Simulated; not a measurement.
# Trilayer ZrBr: surface electronic structure, part 4 of 4

How far below the vacuum do the levels of trilayer ZrBr lie, and where along the normal do they sit?

DFT, PBEsol, plane-wave PAW, default files, scalar-relativistic (the session's first sound run).

So far, work function, upper face (eV): step 3 (relaxation, PBEsol) 4.05; step 4 (bands by layer, PBEsol) 4.05; step 5 (with spin–orbit coupling, PBEsol spin-orbit) 4.04.

## (6) Before relaxation

This step: DFT, PBEsol, plane-wave PAW, default files, scalar-relativistic.

The unrelaxed cell shows how much of the result comes from relaxation.

Input file input.yaml:

```yaml
crystal:
  lattice:
    - [3.454387154, 0.0, 0.0]
    - [-1.727193577, 2.99158703, 0.0]
    - [0.0, 0.0, 41.319028207]
  atoms:
    - { symbol: Br, position: [0.333333333, 0.666666667, 0.818485566] }
    - { symbol: Zr, position: [0.666666667, 0.333333333, 0.771601637] }
    - { symbol: Zr, position: [0.333333333, 0.666666667, 0.711897819] }
    - { symbol: Br, position: [0.666666667, 0.333333333, 0.66501389] }
    - { symbol: Br, position: [0.333333333, 0.666666667, 0.576735838] }
    - { symbol: Zr, position: [0.666666667, 0.333333333, 0.529851909] }
    - { symbol: Zr, position: [0.333333333, 0.666666667, 0.470148091] }
    - { symbol: Br, position: [0.666666667, 0.333333333, 0.423264162] }
    - { symbol: Br, position: [0.333333333, 0.666666667, 0.33498611] }
    - { symbol: Zr, position: [0.666666667, 0.333333333, 0.288102181] }
    - { symbol: Zr, position: [0.333333333, 0.666666667, 0.228398363] }
    - { symbol: Br, position: [0.666666667, 0.333333333, 0.181514434] }
kpoints:
  mp_grid: { grid: [12, 12, 1] }
scf:
  occupations: { method: fermi_dirac, width: 0.05 }
  n_extra_bands: 17
hamiltonian:
  xc: pbesol
  pseudopotentials: { kind: paw }
output:
  forces: true
  write_potential: true
  volumetric_format: []
  dos:
    projected: true
    de: 0.05
    e_range: [-30, 12]
    method: { smearing: { sigma: 0.15, scheme: gaussian } }
  eigenstates:
    kpoints:
      - [0.33333333, 0.33333333, 0.0]
      - [0.3125, 0.3125, 0.0]
      - [0.29166667, 0.29166667, 0.0]
      - [0.27083333, 0.27083333, 0.0]
      - [0.25, 0.25, 0.0]
      - [0.22916667, 0.22916667, 0.0]
      # [... 30 more points ...]
      - [0.375, 0.25, 0.0]
      - [0.35416667, 0.29166667, 0.0]
    e_range: [-8.0, 4.0]
    unfold:
      supercell_matrix: [[1, 0, 0], [0, 1, 0], [0, 0, 1]]
      layers:
        axis: 3
        edges: [0.084707, 0.25825, 0.423263, 0.576737, 0.741749, 0.915292]
```

Command:

```console
$ dft run input.yaml --threads 4 --pin off --max-ram 14336MiB --backend cpu --events-out ev --progress --plain --runs-dir out
```

Numbers of over 12 decimals in the logs are rounded to 6 here.

The log of the run:

```text
[...]
Crystal: 12 atoms, lattice volume = 426.995 Å³
Basis set: ecut = 420 eV, 8251 PW (Γ), exchange–correlation on 48×48×576 points (8 copies of the dense FFT grid, shifted against one another)
Bands: 74, of which v1, the nominal top of the filled ones, is band 57 counted from 1 (56 counted from 0)
Symmetry: 12 space group operations
[...]
k-points: 19 of 144
[...]
SCF iter   1: F=—  HF=-41202.433278 eV  |F-HF|=—  |Δ(HF+E_count)|=         —  Δρ=3.37e-3  dr2=2.37e-1  ethr=1.77e-3  ⟨swp⟩=7.0  Hψ=6284  notcnv=0  defer=5
[...]
SCF iter   8: F=-41202.436480 eV  HF=-41202.436480 eV  |F-HF|=1.89e-8  |Δ(HF+E_count)|=   5.06e-8  Δρ=1.90e-6  dr2=1.68e-8  ethr=8.77e-11  ⟨swp⟩=8.7  Hψ=10047  notcnv=0
SCF 1 converged in 8 iterations: F = -41202.436480 eV  dr2 = 1.68e-8
[...]
SCF converged after 8 iterations
Free energy (F): -41202.436480 eV
[...]
Internal energy: -41202.371323 eV  (E = F + TS)
E sigma→0 (E₀):  -41202.403902 eV
Entropy (-TS):   -0.065157 eV (-5.430 meV/atom)
Fermi energy:    5.652125 eV
[...]
--- Forces (eV/Å), atoms counted from 1 ---
  atom   1  Br    -0.00000000     0.00000000    -0.29302228
  atom   2  Zr    -0.00000000     0.00000000     0.14302323
  atom   3  Zr     0.00000000    -0.00000000    -0.14200155
  atom   4  Br     0.00000000    -0.00000000     0.28716825
  atom   5  Br    -0.00000000     0.00000000    -0.28720604
  atom   6  Zr     0.00000000     0.00000000     0.14258244
  atom   7  Zr     0.00000000    -0.00000000    -0.14258244
  atom   8  Br     0.00000000    -0.00000000     0.28720604
  atom   9  Br    -0.00000000     0.00000000    -0.28716825
  atom  10  Zr     0.00000000     0.00000000     0.14200155
  atom  11  Zr     0.00000000    -0.00000000    -0.14302323
  atom  12  Br     0.00000000    -0.00000000     0.29302228
  max |Σ_I F_I| component: 5.55e-17 eV/Å
--- Band table (eV; the first three rows and the last of 19) ---
  k-point 0: bands = [... 53 lower, 4.2542, 6.2324, 6.2324, 6.2333, 6.2333, 6.2345, 6.2345, 6.4010, ... 13 higher]
  k-point 1: bands = [... 53 lower, 4.3158, 6.0612, 6.0657, 6.0703, 6.1763, 6.1801, 6.1840, 6.2665, ... 13 higher]
  k-point 2: bands = [... 53 lower, 4.4750, 5.6824, 5.6986, 5.7144, 5.7994, 5.8060, 5.8130, 6.4185, ... 13 higher]
  k-point 18: bands = [... 53 lower, 4.9286, 4.9286, 4.9401, 4.9401, 6.3991, 6.4480, 6.5121, 6.5324, ... 13 higher]
```

It took 39 s on 4 threads of Arm Neoverse V1, shared host; peak memory 1.5 GiB.

Numbers from this step:

```yaml
free_energy: -41202.4365 eV
energy_at_zero_smearing: -41202.4039 eV
smearing_term_ts: 0.06516 eV
fermi_energy: 5.652 eV
share_of_occupied_states_in_no_projected_shell: 0.0076 of the occupied states in the window
dos_at_the_fermi_level: 7.393 states/eV/cell
work_function_upper_face: 4.138 eV
work_function_lower_face: 4.138 eV
```

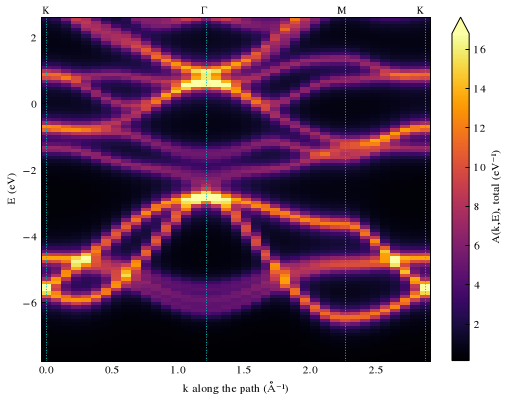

A(k,E), total over k along the path and E. Zero: Fermi level.

Peaks of A(k,E) at the labelled points: for each region the eleven nearest the zero at most, each over 6 % of that point's highest, and the highest may be left out; weight and spread sum the levels within three half widths or 0.3 eV, so near peaks share levels. Peaks of the spectral function, the first 40 of 59 rows:

```
point  weight on  E (eV)  A (1/eV)  weight near the peak  rms spread of levels (eV)
    K      total   -5.52     18.07                    12                      0.114
    K      total   -4.66     13.42                     6                      0.007
    K      total   -1.36     7.179                     3                      0.001
    K      total   -0.72      13.2                     6                      0.009
    K      total    0.86     11.21                     6                      0.065
    K        top   -5.66     2.798                     2                      0.117
    K        top   -5.48     2.893                     2                      0.117
    K        top   -4.68     2.246                     1                      0.003
    K        top   -1.36     1.196                   0.5                      0.001
    K        top   -0.72     2.201                     1                      0.008
    K        top    0.86     2.012                 0.999                      0.046
    K     middle   -5.54     3.623                 2.373                      0.113
    K     middle   -4.66     2.431                 1.077                      0.005
    K     middle   -1.36     2.362                 0.994                      0.002
    K     middle   -0.72     4.251                 1.939                      0.012
    K     middle    0.88     3.178                 1.759                      0.074
    Γ      total   -6.22     4.775                     4                      0.181
    Γ      total   -5.92     5.058                     5                      0.248
    Γ      total    -5.6     4.362                     4                      0.204
    Γ      total   -2.82      24.7                    13                      0.103
    Γ      total   -1.52     5.257                     3                      0.109
    Γ      total    0.62      17.5                    15                      0.175
    Γ      total    0.94     16.82                    15                      0.175
    Γ        top    -5.9     1.307                     1                      0.206
    Γ        top   -2.82     4.128                 2.095                      0.083
    Γ        top   -1.56     0.912                 0.485                      0.097
    Γ        top    0.62     2.918                 2.498                      0.175
    Γ        top    0.94     2.801                 2.498                      0.175
    Γ     middle   -6.28     1.013                 0.777                       0.19
    Γ     middle   -5.94     0.891                 0.899                      0.249
    Γ     middle   -5.48     0.945                 0.599                      0.167
    Γ     middle   -2.82     5.197                 2.915                      0.132
    Γ     middle   -2.12     1.313                  0.81                      0.171
    Γ     middle   -1.64     1.284                 0.864                      0.129
    Γ     middle   -1.42     1.418                 0.864                      0.129
    Γ     middle     0.6     5.648                 4.725                      0.174
    Γ     middle    0.94     5.137                 4.725                      0.174
    M      total   -6.46     11.29                     6                      0.058
    M      total   -4.84     9.977                     6                      0.095
    M      total   -3.64     11.99                     6                      0.046
```

The DOS has structure finer than the step of the table below, so its rows give means over 2.5 eV, whole bins alone (the curve runs from -29.4 to 2.27 eV). Peaks (eV: height): total -27.02: 71.1, -16.12: 21.7, -4.83: 20.6, 0.78: 14.3; Br 4p -6.03: 10.1, -4.83: 16.4, -3.73: 8.79; Zr 4d -4.83: 2.88, -1.02: 11.1, 0.07: 7.12, 0.78: 12.3; Zr 5s -16.62: 0.900, -5.22: 0.966, -1.93: 2.74, 0.07: 0.379; Zr 5p* -16.12: 0.134, -4.83: 0.288, -1.02: 0.519, 0.78: 0.779.

* holds the states left over by the projection beside any projected weight of its own. Table of DOS by E, zero at the Fermi level; means over each step; values in states/eV/cell:

```
E (eV)  total   Br 4p   Zr 4d   Zr 5s   Zr 5p*    Br 4s  Zr 4p
 -27.5   14.4  0.0578  0.0699  0.0540        0   0.0196   14.2
 -25.0      0       0       0       0        0        0      0
 -22.5      0       0       0       0        0        0      0
 -20.0      0       0       0       0        0        0      0
 -17.5   2.42  0.0199   0.102   0.200   0.0209     2.08      0
 -15.0   2.38  0.0102   0.152  0.0450   0.0148     2.16      0
 -12.5      0       0       0       0        0        0      0
 -10.0      0       0       0       0        0        0      0
  -7.5  0.721   0.596  0.0748  0.0400  0.00783  0.00206      0
  -5.0   10.9    8.77    1.31   0.554    0.137    0.162      0
  -2.5   5.90    2.83    2.21   0.689    0.159   0.0203      0
   0.0   8.85   0.589    7.62   0.274    0.345   0.0266      0
```

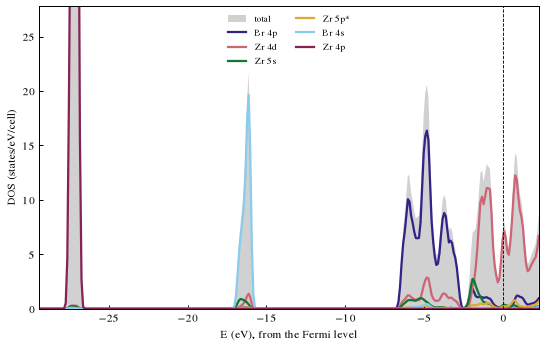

DOS, plotted against E. The peaks of deep states run off the scale.

Simulated valence spectra by photon energy, shown to 13 eV, since a deeper line would dwarf them at some energies; the 100 % can be that line's tail at the edge; this run's widths, added to any smearing of the DOS itself: Gaussian 0.1 eV, Lorentzian 0.2 eV plus 0.08 an eV of depth. Table of intensity by binding energy, zero at the Fermi level; values in % of the maximum within 13 eV:

```
binding energy (eV)  21.2 eV  150 eV  600 eV  1486.7 eV  5414.7 eV
                 -1     2.47    3.01    2.90       2.35       2.12
                  0     25.7    29.0    26.4       16.1       8.54
                  1     89.1    99.6    90.6       55.4       29.3
                  2     31.2    37.4    34.1       27.9       27.3
                  3     42.1    39.9    41.5       40.6       38.6
                  4     62.5    59.3    61.8       61.4       59.5
                  5     95.9    94.5    96.1       96.4       96.9
                  6     60.2    58.3    60.5       61.5       62.2
                  7     12.1    12.5    12.9       13.2       13.8
                  8     3.76    4.79    4.84       5.10       5.92
                  9     1.93    3.31    3.23       3.53       4.58
                 10     1.20    2.98    2.78       3.16       4.53
                 11    0.824    3.20    2.82       3.30       5.17
                 12        -    3.97    3.25       3.90       6.64
```

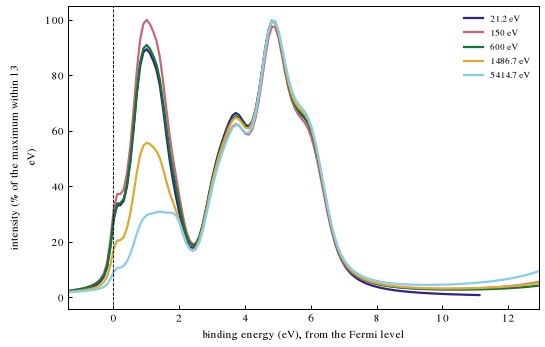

Intensity against binding energy.

The planar mean, electrostatic potential oscillates, so the rows of the table below give means over windows of 5 Å about each position, cut where the curve ends. Its maxima inside the range that stand out by 2 % of the span (Å: eV): 8.5: -3.27, 10.6: 0.0882, 12.9: -3.15, 15.6: 3.88, 18.4: -3.12, 20.7: 0.135, 23.0: -3.12, 25.7: 3.88, 28.4: -3.15, 30.7: 0.0882, 32.9: -3.27. Its minima: 7.5: -12.8, 9.5: -15.6, 11.9: -15.7, 13.8: -12.8, 17.5: -12.9, 19.4: -15.7, 22.0: -15.7, 23.8: -12.9, 27.5: -12.8, 29.4: -15.7, 31.9: -15.6, 33.9: -12.8.

From the Fermi level. Planar mean, electrostatic potential against z; means over each step:

```
z (Å)  planar mean, electrostatic potential (eV)
    0                                       4.14
    5                                       1.98
   10                                      -8.58
   15                                      -3.28
   20                                      -8.57
   25                                      -3.29
   30                                      -8.56
   35                                      -1.05
   40                                       4.14
```

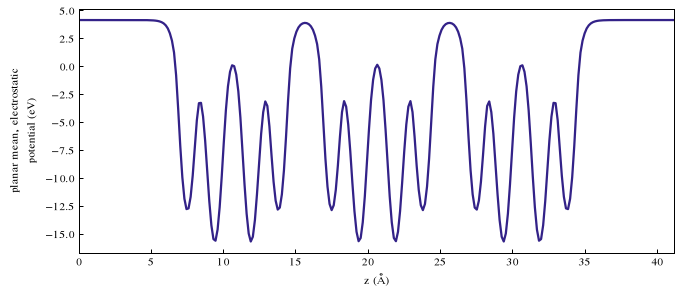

Planar mean, electrostatic potential against z.

Spectra as before, but with a recipe of its own (widths, and in some runs the light), which changes peak heights and what is resolved: Gaussian 0.1 eV, Lorentzian 0.2 eV plus 0.08 times the binding energy, linear light, analyser at 30°, emission 0° from the normal, Fermi edge at 300 K; some photon energies differ too.

Levels are drawn here with a half width of 0.15 eV, so heights of A(k,E) don't compare between steps with other widths.

Side by side:

```
                               quantity  this run  base run  difference
         work function, upper face (eV)    4.1382    4.0465      0.0917
         work function, lower face (eV)    4.1382    4.0465      0.0917
DOS at the Fermi level (states/eV/cell)    7.3932    7.1893       0.204
```

The two runs differ clearly in the work function, upper face: 4.14 eV against 4.05 eV.

## (7) Other settings: hamiltonian.pseudopotentials = {"kind": "nc"}

This step: DFT, PBEsol, plane-wave PAW, default files, scalar-relativistic; changed: hamiltonian.pseudopotentials = {"kind": "nc"}.

Some settings are changed to see whether the read-outs move.

Input file input.yaml:

```yaml
crystal:
  lattice:
    - [3.3538514489, 0.0, 0.0]
    - [-1.6769257244, 2.9045205553, 0.0]
    - [0.0, 0.0, 41.319028207]
  atoms:
    - { symbol: Br, position: [0.3333333333, 0.6666666667, 0.8018483594] }
    - { symbol: Zr, position: [0.6666666667, 0.3333333333, 0.7553429471] }
    - { symbol: Zr, position: [0.3333333333, 0.6666666667, 0.6959278141] }
    - { symbol: Br, position: [0.6666666667, 0.3333333333, 0.6496392191] }
    - { symbol: Br, position: [0.3333333333, 0.6666666667, 0.5759547866] }
    - { symbol: Zr, position: [0.6666666667, 0.3333333333, 0.5296743472] }
    - { symbol: Zr, position: [0.3333333333, 0.6666666667, 0.4703256528] }
    - { symbol: Br, position: [0.6666666667, 0.3333333333, 0.4240452134] }
    - { symbol: Br, position: [0.3333333333, 0.6666666667, 0.3503607809] }
    - { symbol: Zr, position: [0.6666666667, 0.3333333333, 0.3040721859] }
    - { symbol: Zr, position: [0.3333333333, 0.6666666667, 0.2446570529] }
    - { symbol: Br, position: [0.6666666667, 0.3333333333, 0.1981516406] }
kpoints:
  mp_grid: { grid: [12, 12, 1] }
scf:
  occupations: { method: fermi_dirac, width: 0.05 }
  n_extra_bands: 15
hamiltonian:
  xc: pbesol
  pseudopotentials: { kind: nc }
output:
  forces: true
  write_potential: true
  volumetric_format: []
  dos:
    projected: true
    de: 0.05
    e_range: [-30, 12]
    method: { smearing: { sigma: 0.15, scheme: gaussian } }
```

The log of the run:

```text
[...]
Crystal: 12 atoms, lattice volume = 402.502 Å³
Basis set: ecut = 897.975746 eV, 24591 PW (Γ), exchange–correlation on 72×72×810 points (8 copies of the dense FFT grid, shifted against one another)
Bands: 72, of which v1, the nominal top of the filled ones, is band 57 counted from 1 (56 counted from 0)
Symmetry: 12 space group operations
[...]
k-points: 19 of 144
[...]
SCF iter   1: F=—  HF=-10842.716086 eV  |F-HF|=—  |Δ(HF+E_count)|=         —  Δρ=2.68e-2  dr2=2.66e1  ethr=3.10e-3  ⟨swp⟩=8.7  Hψ=7048  notcnv=0  defer=6
[...]
SCF iter   9: F=-10838.553894 eV  HF=-10838.553894 eV  |F-HF|=5.21e-8  |Δ(HF+E_count)|=   2.80e-8  Δρ=2.65e-6  dr2=6.86e-8  ethr=8.77e-11  ⟨swp⟩=26.2  Hψ=15759  notcnv=0
SCF 1 converged in 9 iterations: F = -10838.553894 eV  dr2 = 6.86e-8
[...]
SCF converged after 9 iterations
Free energy (F): -10838.553894 eV
[...]
Internal energy: -10838.491080 eV  (E = F + TS)
E sigma→0 (E₀):  -10838.522487 eV
Entropy (-TS):   -0.062814 eV (-5.235 meV/atom)
Fermi energy:    6.291713 eV
[...]
--- Forces (eV/Å), atoms counted from 1 ---
  atom   1  Br    -0.00000000     0.00000000     0.09542440
  atom   2  Zr     0.00000000     0.00000000     0.06990563
  atom   3  Zr     0.00000000    -0.00000000     0.02930634
  atom   4  Br     0.00000000    -0.00000000    -0.01656881
  atom   5  Br     0.00000000     0.00000000     0.02227752
  atom   6  Zr     0.00000000     0.00000000    -0.00720999
  atom   7  Zr     0.00000000    -0.00000000     0.00720999
  atom   8  Br    -0.00000000    -0.00000000    -0.02227752
  atom   9  Br    -0.00000000     0.00000000     0.01656881
  atom  10  Zr     0.00000000     0.00000000    -0.02930634
  atom  11  Zr     0.00000000    -0.00000000    -0.06990563
  atom  12  Br     0.00000000    -0.00000000    -0.09542440
  max |Σ_I F_I| component: 1.16e-16 eV/Å
--- Band table (eV; the first three rows and the last of 19) ---
  k-point 0: bands = [... 53 lower, 4.9220, 6.9592, 6.9642, 6.9818, 6.9969, 6.9969, 7.0034, 7.0034, ... 11 higher]
  k-point 1: bands = [... 53 lower, 4.9660, 6.7814, 6.7892, 6.7996, 6.8130, 6.8177, 6.8246, 7.0365, ... 11 higher]
  k-point 2: bands = [... 53 lower, 5.0824, 6.3527, 6.3817, 6.3998, 6.4214, 6.4276, 6.4384, 7.2162, ... 11 higher]
  k-point 18: bands = [... 53 lower, 5.5731, 5.5731, 5.5989, 5.5989, 6.9485, 7.0400, 7.1919, 7.1977, ... 11 higher]
```

Elapsed: 44 s, on 4 threads; peak memory 2.7 GiB; 2.7 min of CPU time.

Numbers from this step:

```
free energy                                    : -10838.5539 eV
energy at zero smearing                        : -10838.5225 eV
smearing term TS                               : 0.06281 eV
Fermi energy                                   : 6.292 eV
share of occupied states in no projected shell : 0.0071 of the occupied states in the window
DOS at the Fermi level                         : 7.187 states/eV/cell
work function, upper face                      : 4.043 eV
work function, lower face                      : 4.043 eV
```

Simulated valence spectra by photon energy, shown to 13 eV, since a deeper line would dwarf them at some energies; the 100 % can be that line's tail at the edge; this run's widths, added to any smearing of the DOS itself: Gaussian 0.15 eV, Lorentzian 0.1 eV plus 0.03 an eV of depth. Intensity against binding energy, zero at the Fermi level; values in % of the maximum within 13 eV:

```
binding energy (eV)  21.2 eV  100 eV  1486.7 eV  8047.8 eV
                  0     27.6    17.6       15.9       6.37
                  2     34.9    33.2       30.5       28.9
                  4     45.4    49.4       54.2       51.9
                  6     45.6    55.7       56.4       56.8
                  8     1.78    2.41       2.68       3.05
                 10    0.468    1.20       1.26       1.87
                 12        -    1.48       1.42       2.63
```

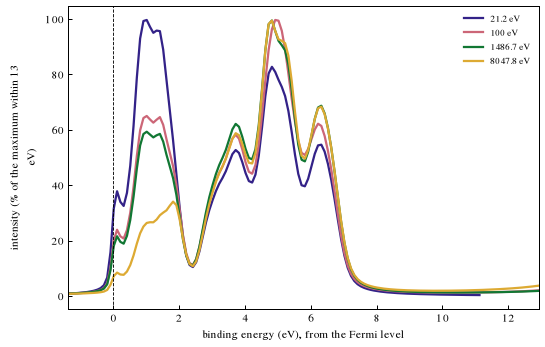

Intensity, plotted against binding energy.

Spectra as before, but with a recipe of its own (widths, and in some runs the light), which changes peak heights and what is resolved: Gaussian 0.15 eV, Lorentzian 0.1 eV plus 0.03 times the binding energy, linear light, analyser at 54.7°, emission 0° from the normal, Fermi edge at 77 K; some photon energies differ too.

Side by side:

```
                               quantity  this run  base run  difference
         work function, upper face (eV)    4.0431    4.0465    -0.00340
         work function, lower face (eV)    4.0431    4.0465    -0.00340
DOS at the Fermi level (states/eV/cell)    7.1866    7.1893    -0.00270
```

The work function move by 0.00 eV at most against the base run, so this change doesn't matter for them.

## (8) Results

| Property | Result |
| --- | --- |
| work function | 4.05 eV |
| Zr 4d centre of the filled part above −10 eV, from the plotted curve, middle | -2.00 eV |
| Zr 4d centre of the filled part above −10 eV, from the plotted curve, layer 3 | -2.00 eV |

In words: The Fermi level of trilayer ZrBr lies 4.05 eV below the vacuum. At 21.2 eV the valence spectrum has its highest listed peaks within 10.8 eV at 1.1 eV (Zr 4d), 3.7 eV (Br 4p), 5.0 eV (Br 4p) and 6.2 eV (Br 4p). At 1486.7 eV the valence spectrum has its highest listed peaks within 13 eV at 1.2 eV (Zr 4d), 3.8 eV (Br 4p), 4.9 eV (Br 4p) and 6.2 eV (Br 4p), and the deeper Zr 4p line at 26.9 eV is higher still (without the spin–orbit splitting that a measurement shows). The shell named is the one with most of the intensity, cross sections included, not always the one with most states there. In the main run, from 1486.7 eV towards hard X-rays the Br 4s share grows by 10 points, as its cross section falls more slowly with photon energy than those of the shells it gains on. With spin-orbit coupling on, the work function stays within 0.02 eV. With the starting cell and positions, the work function moves from 4.05 to 4.14 eV. The structure comes from a computed Materials Project entry, not from a measurement.

[Logs are printed without paths, hosts, clocks, repeated set-up lines and the standing remarks that a program may print on its own settings, such as how far it seeks lower states.]

[Hosts, paths, dates, database ids (printed as entryN), source tags and the programs' standing remarks are cut or masked in the printed files.]

[Maps of the electrostatic potential energy from the program leave out the sawtooth potential of an applied field or a dipole correction, so their vacuum need not be flat; work functions include it.]
